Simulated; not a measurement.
# CH₉FSi₂: single-point calculation

CH₉FSi₂, computed with RKS PBE0-D4/def2-TZVPP.

The geometry is a transition state. The reaction was set up to form Si1–Si7 and F2–H6 and to break Si1–F2 and H6–Si7 (atoms counted from 1 in the order of the input); sticks are drawn by distance alone. The geometry comes from this level: PBE0-D4/def2-TZVP.

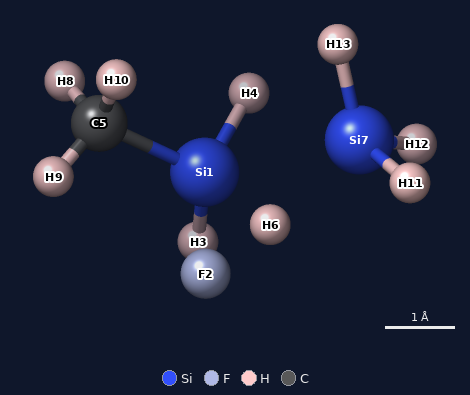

The input geometry (ball-and-stick view, seen at a tilt; atoms are numbered from 1 in the order of the input). Bond lengths as drawn: C–H 1.09 Å, C–Si 1.86 Å and H–Si 1.48 to 1.51 Å.

## Summary

- outcome: converged
- total energy: −19646.1622 eV
- mean-field energy: −19645.9443 eV
- dispersion energy: −0.2179 eV
- SCF solution under orbital rotations: stable
- HOMO: −7.73 eV
- LUMO: −0.72 eV
- hardware: 8 threads of AMD EPYC, 31 GiB of memory available, shared host
- wall time: 0.85 s (CPU time 5.5 s)
- peak memory: 0.73 GiB

## Input file
```yaml
crystal:
  periodic: [false, false, false]
  atoms:
    - {symbol: Si, position_ang: [-0.673875, -0.330745, 0.371478]}
    - {symbol: F, position_ang: [0.296662, -1.834299, -0.503013]}
    - {symbol: H, position_ang: [-1.896557, -1.159839, 0.310943]}
    - {symbol: H, position_ang: [-1.228108, 1.074708, 0.388909]}
    - {symbol: C, position_ang: [0.424245, -0.414103, 1.868718]}
    - {symbol: H, position_ang: [0.287109, -0.792481, -1.078034]}
    - {symbol: Si, position_ang: [0.154765, 0.894525, -1.737521]}
    - {symbol: H, position_ang: [-0.090013, 0.028368, 2.725063]}
    - {symbol: H, position_ang: [0.706286, -1.441234, 2.097931]}
    - {symbol: H, position_ang: [1.337533, 0.161394, 1.696906]}
    - {symbol: H, position_ang: [1.005150, 0.490587, -2.896592]}
    - {symbol: H, position_ang: [-1.166723, 1.338391, -2.241918]}
    - {symbol: H, position_ang: [0.843627, 1.984628, -1.002869]}
basis:
  gaussian: {orbitals: def2-TZVPP}
hamiltonian: {xc: pbe0, dispersion: d4}
output: {orbitals: {seedname: orbitals}}
```

Command:
```bash
dft run in.yaml --threads 8 --pin off --events-out ev --progress --plain --max-ram 19148MiB
```

## The program's output
```
Functional definition: PBE0
  name "PBE0"
  cite "Adamo & Barone, J. Chem. Phys. 110, 6158 (1999) doi:10.1063/1.478522"
  cite "Perdew, Burke & Ernzerhof, Phys. Rev. Lett. 77, 3865 (1996) doi:10.1103/PhysRevLett.77.3865"
  parent pbe
  parameter a = 0.25
  parameter kappa = 0.804
  parameter beta = 0.06672455060314922
  exchange = (1 - a)*pbe_x(kappa = kappa, mu = beta*pi^2/3) + a*exact_x
  correlation = pbe_c(beta = beta)
1449 factors; their error is unknown
mean field evaluation 1: about -19640.1156 eV, gradient 5.4e1 eV
mean field evaluation 2: about -19636.4179 eV, gradient 6.8e1 eV
mean field evaluation 4: about -19645.8768 eV, gradient 4.0e0 eV
mean field evaluation 8: about -19645.9069 eV, gradient 1.7e-2 eV
mean field evaluation 16: about -19645.9442 eV, gradient 2.2e-5 eV
mean field -19645.94424211 eV, -721.9751343981 hartree, gradient 2.2e-5 eV, S^2 0.000000; 0 other end points of the search recorded, 0 dependent functions left out
reference -19645.94427782 eV, -721.9751357105 hartree; 26, 26 occupied and 246, 246 virtual orbitals, 1449 factors
Total energy: -19646.16219299 eV, -721.9831439453 hartree
```

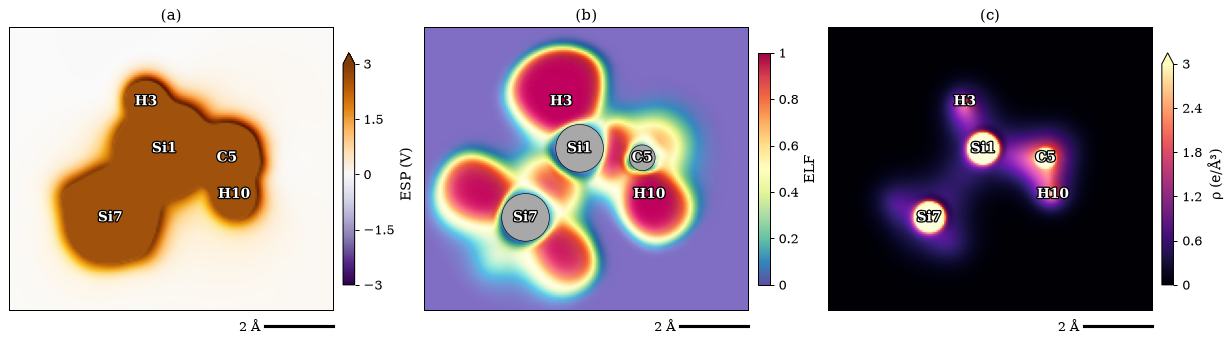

(a) electrostatic potential; (b) electron localisation function; (c) electron density on the plane of atoms Si1, C5 and H10. Grey discs, where drawn, cover atomic cores. Si1···Si7 (2.58 Å): ρ is about 0.41 e/Å³ halfway; the ELF peaks at about 0.90 between the atoms. C–H (1.09 Å): ρ at the midpoint is about 2 e/Å³; the ELF climbs to about 1 towards the hydrogen, as it does in any bond to H (a covalent bond by its length). Si–H (1.48 Å): ρ is about 0.84 e/Å³ halfway; the ELF climbs to about 1 towards the hydrogen. The potential has no marked negative region in this plane.

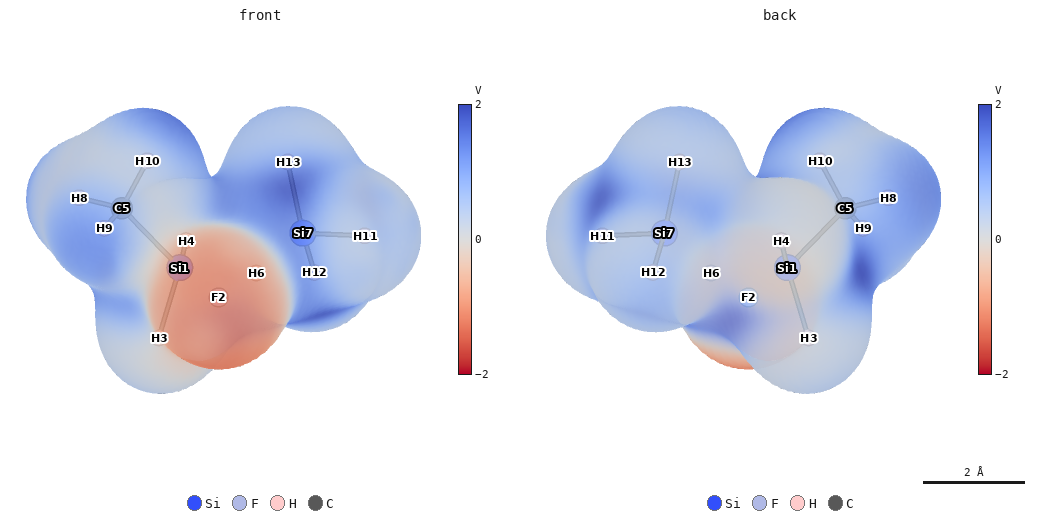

The molecular electrostatic potential painted on the density surface at 0.004 e/bohr³, seen at a tilt and from behind; the colour scale runs from red (negative) to blue (positive). A positive charge is drawn to the negative regions and a negative charge to the positive ones.

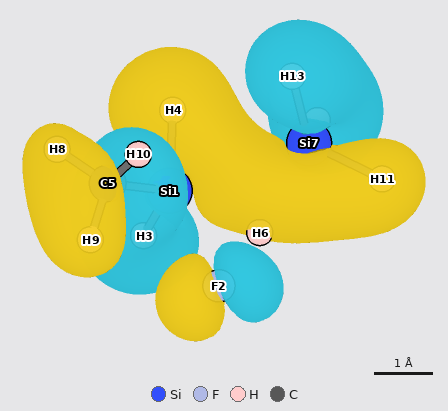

One frontier orbital at ±0.06 Å⁻³ᐟ² (yellow and cyan are the two phases), seen at a tilt. The HOMO−1, at −9.02 eV. By Hirshfeld shares it lies mainly on Si1 (20 %), Si7 (15 %), H4 (10 %), C5 (10 %) and F2 (10 %).

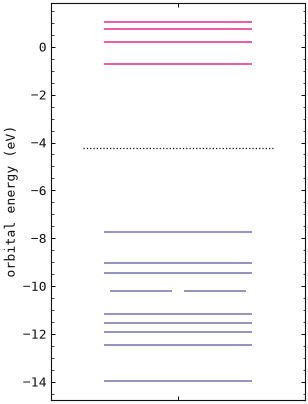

Orbital energies near the frontier; the dotted line parts filled from empty levels, and levels within 0.02 eV of each other stand side by side. Highest filled −7.73 eV, lowest empty −0.72 eV, 7.01 eV apart.
